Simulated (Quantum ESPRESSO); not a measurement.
# N (P4_2/mnm): Raman and infrared activity

Which lines does N (P4_2/mnm) show in Raman and infrared spectra?

Main program and level: Quantum ESPRESSO 8.0 development, patched; DFT LDA, scalar-relativistic, plane waves, PseudoDojo norm-conserving pseudopotentials.

### 1. The structure

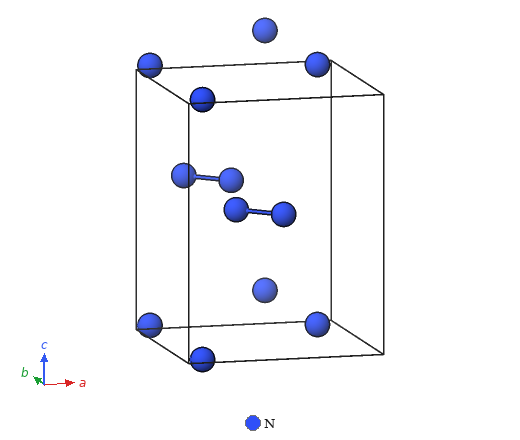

The cell as given, slightly off an axis (nitrogen blue). 1×2×1 cells are drawn. Bonds to atoms that aren't drawn are left out. Some periodic images of atoms are drawn too.

As a file:

```
CELL_PARAMETERS angstrom
4.08406 0.00000 0.00000
0.00000 4.08406 0.00000
0.00000 0.00000 5.34591
ATOMIC_POSITIONS crystal
N 0.90428 0.90428 0.00000
N 0.59572 0.40428 0.50000
N 0.09572 0.09572 0.00000
N 0.40428 0.59572 0.50000
```

### 2. A probe with smearing

A cheap run with smearing and empty bands tells whether the crystal has a gap, which decides between fixed occupations and smearing later on.

The input, probe.in:

```
&control
   calculation = 'scf'
   prefix = 'x'
   outdir = './tmp'
   pseudo_dir = './pseudo'
   tprnfor = .true.
   tstress = .true.
   verbosity = 'high'
/
&system
   ibrav = 6
   celldm(1) = 7.7177586
   celldm(3) = 1.30896967
   nat = 4
   ntyp = 1
   ecutwfc = 84.0
   occupations = 'smearing'
   smearing = 'gaussian'
   degauss = 0.01
/
&electrons
   conv_thr = 1.0d-07
   mixing_beta = 0.7
   electron_maxstep = 100
/
ATOMIC_SPECIES
 N      14.0070  N.upf
ATOMIC_POSITIONS crystal
 N      0.904275200   0.904275200   0.000000000
 N      0.595724800   0.404275200   0.500000000
 N      0.095724800   0.095724800   0.000000000
 N      0.404275200   0.595724800   0.500000000
K_POINTS automatic
 4 4 4 0 0 0
```

Launch:

```
> OMP_NUM_THREADS=1 mpirun -n 4 pw.x -nk 4 -in probe.in > probe.out
```

Output:

```text
[banners, grids, parts of the stress and lines that vanish by symmetry left out]
Program PWSCF v.8.0dev
     bravais-lattice index     =            6
     lattice parameter (alat)  =       7.7178  a.u.
[...]
kinetic-energy cutoff     =      84.0000  Ry
     charge density cutoff     =     336.0000  Ry
     scf convergence threshold =      1.0E-07
[...]
Exchange-correlation= SLA-PW-NOGX-NOGC
                           (   1   4   0   0   0   0   0)
[...]
16 Sym. Ops., with inversion, found ( 8 have fractional translation)
[...]
(     0          1          0      )
                  (     0          0          1      )
[...]
(  0.0000000  1.0000000  0.0000000 )
                  (  0.0000000  0.0000000  1.0000000 )
[...]
(     0         -1          0      )
[...]
( -1.0000000  0.0000000  0.0000000 )       (  0.5000000 )
                  (  0.0000000  0.0000000 -1.0000000 )       (  0.6544848 )
[...]
number of k points=    18  Gaussian smearing, width (Ry)=  0.0100
[...]
End of self-consistent calculation
[...]
the Fermi energy is    -3.1161 ev
!    total energy              =     -82.81237065 Ry
[...]
convergence has been achieved in   5 iterations
[...]
atom    1 type  1   force =     0.03161964    0.03161964    0.00000000
     atom    2 type  1   force =    -0.03161964    0.03161964    0.00000000
     atom    3 type  1   force =    -0.03161964   -0.03161964   -0.00000000
     atom    4 type  1   force =     0.03161964   -0.03161964   -0.00000000
[...]
Total force =     0.089434     Total SCF correction =     0.000020
[...]
total   stress  (Ry/bohr**3)                   (kbar)     P=      -21.44
[...]
XML data file, charge density, pseudopotentials, collected wavefunctions

   JOB DONE.
```

It took 5.5 s on 4 MPI ranks of Arm Neoverse V1, shared host.

This step gave:

| Quantity | Value |
| --- | --- |
| volume per atom | 22.29 Å³ |
| pressure | -2.144 GPa |
| gap on the k-mesh | 6.719 eV |

A gap of 6.7 eV opens on this mesh, so the crystal is taken as an insulator; the start stands at -2.1 GPa.

### 3. Relaxation

The relaxation runs at a cutoff a fifth above that of the response, since stress converges more slowly with the basis than frequencies do. Forces and stress are brought to rest with tight thresholds.

The input, relax.in:

```
&control
   calculation = 'vc-relax'
   prefix = 'x'
   outdir = './tmp'
   pseudo_dir = './pseudo'
   tprnfor = .true.
   tstress = .true.
   forc_conv_thr = 2.0d-05
   etot_conv_thr = 1.0d-07
   nstep = 40
/
&system
   ibrav = 6
   celldm(1) = 7.7177586
   celldm(3) = 1.30896967
   nat = 4
   ntyp = 1
   ecutwfc = 101
   occupations = 'fixed'
   nbnd = 12
/
&electrons
   conv_thr = 1.0d-11
   mixing_beta = 0.7
   electron_maxstep = 100
/
&ions
/
&cell
   press_conv_thr = 0.2
/
ATOMIC_SPECIES
 N      14.0070  N.upf
ATOMIC_POSITIONS crystal
 N      0.904275200   0.904275200   0.000000000
 N      0.595724800   0.404275200   0.500000000
 N      0.095724800   0.095724800   0.000000000
 N      0.404275200   0.595724800   0.500000000
K_POINTS automatic
 6 6 4 0 0 0
```

Launch:

```
> OMP_NUM_THREADS=1 mpirun -n 4 pw.x -nk 4 -in relax.in > relax.out
```

Output:

```text
[banners, grids, parts of the stress and lines that vanish by symmetry left out]
[banner, memory and clock lines left out]
Program PWSCF v.8.0dev

[...]
kinetic-energy cutoff     =     101.0000  Ry
     charge density cutoff     =     404.0000  Ry
     scf convergence threshold =      1.0E-11
[...]
energy convergence thresh.=      1.0E-07
     force convergence thresh. =      2.0E-05
     press convergence thresh. =      2.0E-01
     Exchange-correlation= SLA-PW-NOGX-NOGC
                           (   1   4   0   0   0   0   0)
[...]
16 Sym. Ops., with inversion, found ( 8 have fractional translation)
[...]
number of k points=    30
[...]
End of self-consistent calculation
[...]
highest occupied, lowest unoccupied level (ev):    -5.6641    1.0553
!    total energy              =     -82.81242503 Ry
[...]
convergence has been achieved in   9 iterations
[...]
atom    1 type  1   force =     0.03164297    0.03164297   -0.00000000
     atom    2 type  1   force =    -0.03164297    0.03164297   -0.00000000
     atom    3 type  1   force =    -0.03164297   -0.03164297    0.00000000
     atom    4 type  1   force =     0.03164297   -0.03164297    0.00000000
     Total force =     0.089500     Total SCF correction =     0.000001
[...]
total   stress  (Ry/bohr**3)                   (kbar)     P=      -21.43
[...]
number of bfgs steps    =   0
[...]
CELL_PARAMETERS (alat=  7.71775860)
[...]
ATOMIC_POSITIONS (crystal)
N                0.9083752212        0.9083752212       -0.0000000000
N                0.5916247788        0.4083752212        0.5000000000
N                0.0916247788        0.0916247788        0.0000000000
N                0.4083752212        0.5916247788        0.5000000000
[...]
New effective cutoffs (rho, wfc):  407.60  101.99
[...]
End of self-consistent calculation
[...]
highest occupied, lowest unoccupied level (ev):    -5.7214    1.6230
!    total energy              =     -82.79019441 Ry
[...]
convergence has been achieved in   8 iterations
[...]
atom    1 type  1   force =    -0.20612778   -0.20612778    0.00000000
     atom    2 type  1   force =     0.20612778   -0.20612778    0.00000000
     atom    3 type  1   force =     0.20612778    0.20612778   -0.00000000
     atom    4 type  1   force =    -0.20612778    0.20612778    0.00000000
     Total force =     0.583017     Total SCF correction =     0.000002
[...]
total   stress  (Ry/bohr**3)                   (kbar)     P=       89.46
[...]
number of bfgs steps    =   1
[...]
CELL_PARAMETERS (alat=  7.71775860)
[...]
ATOMIC_POSITIONS (crystal)
[...]
New effective cutoffs (rho, wfc):  404.37  101.13
[...]
End of self-consistent calculation
[...]
highest occupied, lowest unoccupied level (ev):    -5.6719    1.1362
!    total energy              =     -82.81316485 Ry
[...]
convergence has been achieved in   8 iterations
[...]
atom    1 type  1   force =     0.00190065    0.00190065    0.00000000
     atom    2 type  1   force =    -0.00190065    0.00190065   -0.00000000
     atom    3 type  1   force =    -0.00190065   -0.00190065    0.00000000
     atom    4 type  1   force =     0.00190065   -0.00190065   -0.00000000
     Total force =     0.005376     Total SCF correction =     0.000002
[...]
atom    4 type  1   force =    -0.00015027    0.00015027    0.00000000
     Total force =     0.000425     Total SCF correction =     0.000000
[...]
total   stress  (Ry/bohr**3)                   (kbar)     P=        0.10
[...]
number of bfgs steps    =  21
[...]
highest occupied, lowest unoccupied level (ev):    -4.0746    2.0225
!    total energy              =     -82.81749866 Ry
[...]
convergence has been achieved in   6 iterations
[...]
atom    1 type  1   force =    -0.00013924   -0.00013924    0.00000000
     atom    2 type  1   force =     0.00013924   -0.00013924   -0.00000000
     atom    3 type  1   force =     0.00013924    0.00013924    0.00000000
     atom    4 type  1   force =    -0.00013924    0.00013924    0.00000000
     Total force =     0.000394     Total SCF correction =     0.000000
[...]
total   stress  (Ry/bohr**3)                   (kbar)     P=        0.10
[...]
number of bfgs steps    =  22
[...]
highest occupied, lowest unoccupied level (ev):    -4.0679    2.0262
!    total energy              =     -82.81750865 Ry
[...]
convergence has been achieved in   6 iterations
[...]
Total force =     0.000352     Total SCF correction =     0.000000
[...]
total   stress  (Ry/bohr**3)                   (kbar)     P=        0.09
[...]
number of bfgs steps    =  23
[...]
New effective cutoffs (rho, wfc):  488.36  122.50
[...]
highest occupied, lowest unoccupied level (ev):    -4.0595    2.0307
!    total energy              =     -82.81751487 Ry
[...]
convergence has been achieved in   6 iterations
[...]
Total force =     0.000253     Total SCF correction =     0.000000
[...]
total   stress  (Ry/bohr**3)                   (kbar)     P=        0.07
[...]
number of bfgs steps    =  24
[...]
CELL_PARAMETERS (alat=  7.71775860)
[...]
ATOMIC_POSITIONS (crystal)
[...]
New effective cutoffs (rho, wfc):  488.52  122.55
[...]
End of self-consistent calculation
[...]
highest occupied, lowest unoccupied level (ev):    -4.0609    2.0297
!    total energy              =     -82.81751493 Ry
[...]
convergence has been achieved in   5 iterations
[...]
Total force =     0.000008     Total SCF correction =     0.000000
[...]
total   stress  (Ry/bohr**3)                   (kbar)     P=       -0.00
[...]
bfgs converged in  27 scf cycles and  25 bfgs steps
[...]
End of BFGS Geometry Optimization
     Final enthalpy           =     -82.8175149286 Ry
     File ./tmp/x.bfgs deleted, as requested
[...]
CELL_PARAMETERS (alat=  7.71775860)
[...]
ATOMIC_POSITIONS (crystal)
[...]
N                0.1046606270        0.1046606270       -0.0000000000
N                0.3953393730        0.6046606270        0.5000000000
[...]
Final scf calculation at the relaxed structure.
[...]
kinetic-energy cutoff     =     101.0000  Ry
     charge density cutoff     =     404.0000  Ry
     scf convergence threshold =      4.5E-13
[...]
press convergence thresh. =      2.0E-01
     Exchange-correlation= SLA-PW-NOGX-NOGC
                           (   1   4   0   0   0   0   0)
[...]
16 Sym. Ops., with inversion, found ( 8 have fractional translation)
[...]
number of k points=    30
[...]
End of self-consistent calculation
[...]
highest occupied, lowest unoccupied level (ev):    -4.0609    2.0297
!    total energy              =     -82.81747949 Ry
[...]
convergence has been achieved in   9 iterations
[...]
atom    3 type  1   force =    -0.00000334   -0.00000334   -0.00000000
     atom    4 type  1   force =     0.00000334   -0.00000334    0.00000000
     Total force =     0.000009     Total SCF correction =     0.000000
[...]
total   stress  (Ry/bohr**3)                   (kbar)     P=       -0.10
[...]
XML data file, charge density, pseudopotentials, collected wavefunctions
```

Wall time 5.8 min (4 MPI ranks).

Step by step (22 of 28):

```csv
step,energy less that of the first step (eV),largest force (eV/Å),volume (Å³)
1,0.0000,1.1506,89.17
2,0.3025,7.4950,88.20
4,-0.0112,0.0378,88.74
5,-0.0127,0.0932,88.34
6,-0.0150,0.1397,87.73
7,-0.0183,0.1867,86.82
9,-0.0305,0.3104,83.49
10,-0.0406,0.4137,80.58
11,-0.0530,0.5849,76.35
13,-0.0649,0.7026,69.51
14,-0.0685,0.0042,68.69
15,-0.0686,0.0096,68.32
16,-0.0686,0.0070,68.31
18,-0.0686,0.0066,68.30
19,-0.0686,0.0065,68.30
20,-0.0687,0.0063,68.30
22,-0.0688,0.0058,68.28
23,-0.0689,0.0055,68.26
24,-0.0690,0.0051,68.23
25,-0.0692,0.0045,68.21
27,-0.0693,0.0001,68.20
28,-0.0688,0.0001,68.20
```

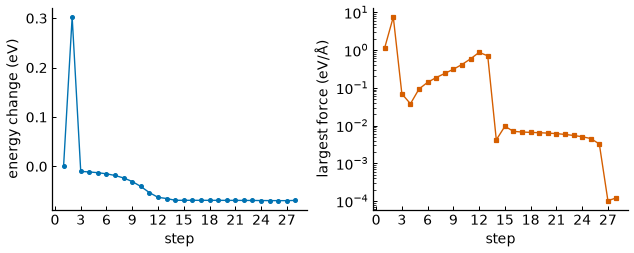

Energy and largest force along the relaxation.

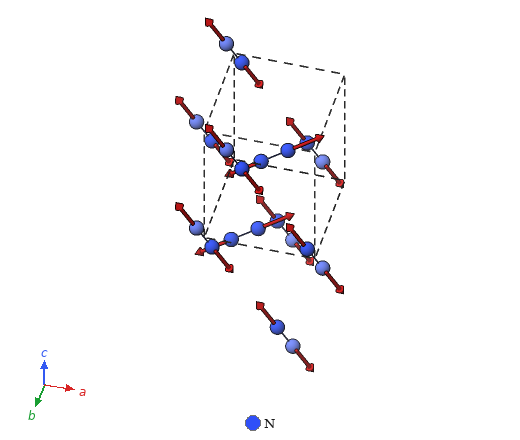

Displacements in the relaxation, exaggerated, measured against the changing cell; the longest in the cell stands for 0.05 Å. 1×2×1 cells are drawn. Some periodic images of atoms are drawn too.

```csv
"conventional cell, symmetrised",before,after,change
a (Å),4.084,3.707,-9.2 %
b (Å),4.084,3.707,-9.2 %
c (Å),5.346,4.962,-7.2 %
volume (Å³/atom),22.29,17.05,-23.5 %
```

The atoms that moved most (Å, as changes of fractional coordinates times the final cell):

```csv
atom,dx,dy,dz,length
N3,0.033,0.033,0.000,0.047
N2,0.033,-0.033,0.000,0.047
N4,-0.033,0.033,0.000,0.047
N1,-0.033,-0.033,0.000,0.047
```

Final coordinates:

```xyz
4
Lattice="3.7073 0.0000 0.0000 0.0000 3.7073 0.0000 0.0000 0.0000 4.9620" Properties=species:S:1:pos:R:3 pbc="T T T"
N     3.3193    3.3193    0.0000
N     2.2417    1.4656    2.4810
N     0.3880    0.3880    0.0000
N     1.4656    2.2417    2.4810
```

The last row of the table of steps is pw.x's closing run on a basis chosen anew for the final cell, so its energy can jump.

This step gave:

```
volume per atom   : 17.05 Å³
pressure          : -0.009333 GPa
gap on the k-mesh : 6.091 eV
```

The volume changes by -23.5 % from the cell with which this run began.

### 4. Ground state

Perturbation theory inherits every error of the wavefunctions, so the threshold is set near the limit of the arithmetic. With a gap, occupations are fixed, which also allows the response to an electric field.

The input, scf.in:

```
&control
   calculation = 'scf'
   prefix = 'x'
   outdir = './tmp'
   pseudo_dir = './pseudo'
   tprnfor = .true.
   tstress = .true.
/
&system
   ibrav = 6
   celldm(1) = 7.00579403
   celldm(3) = 1.3384258
   nat = 4
   ntyp = 1
   ecutwfc = 84.0
   occupations = 'fixed'
   nbnd = 12
/
&electrons
   conv_thr = 1.0d-12
   mixing_beta = 0.7
   electron_maxstep = 100
/
ATOMIC_SPECIES
 N      14.0070  N.upf
ATOMIC_POSITIONS crystal
 N      0.895339373   0.895339373   0.000000000
 N      0.604660627   0.395339373   0.500000000
 N      0.104660627   0.104660627   0.000000000
 N      0.395339373   0.604660627   0.500000000
K_POINTS automatic
 8 8 4 0 0 0
```

Launch:

```
> OMP_NUM_THREADS=1 mpirun -n 4 pw.x -nk 4 -in scf.in > scf.out
```

Output:

```text
[banners, grids, parts of the stress and lines that vanish by symmetry left out]
[banner, memory and clock lines left out]
Program PWSCF v.8.0dev

[...]
kinetic-energy cutoff     =      84.0000  Ry
     charge density cutoff     =     336.0000  Ry
     scf convergence threshold =      1.0E-12
[...]
Exchange-correlation= SLA-PW-NOGX-NOGC
                           (   1   4   0   0   0   0   0)
[...]
16 Sym. Ops., with inversion, found ( 8 have fractional translation)
[...]
number of k points=    45
[...]
End of self-consistent calculation
[...]
highest occupied, lowest unoccupied level (ev):    -4.0608    2.0297
!    total energy              =     -82.81742448 Ry
[...]
convergence has been achieved in   9 iterations
[...]
atom    1 type  1   force =    -0.00001027   -0.00001027   -0.00000000
     atom    2 type  1   force =     0.00001027   -0.00001027   -0.00000000
     atom    3 type  1   force =     0.00001027    0.00001027   -0.00000000
     atom    4 type  1   force =    -0.00001027    0.00001027    0.00000000
     Total force =     0.000029     Total SCF correction =     0.000001
[...]
total   stress  (Ry/bohr**3)                   (kbar)     P=       -0.06
[...]
XML data file, charge density, pseudopotentials, collected wavefunctions
```

Run time: 17 s. Hardware: 4 MPI ranks; 67 s of CPU time.

Read from the output:

```
pressure : -0.005667 GPa
```

The cell stands at -0.0057 GPa, close enough for phonons.

(Continued in part 2 of 2.)

[Host names and launcher messages were left out of these logs when they were recorded.]

[Logs are printed without paths, hosts, clocks, repeated set-up lines and the standing remarks that a program may print on its own settings, such as how far it seeks lower states.]

[Hosts, paths, dates, database ids (printed as entryN), source tags and the programs' standing remarks are cut or masked in the printed files.]
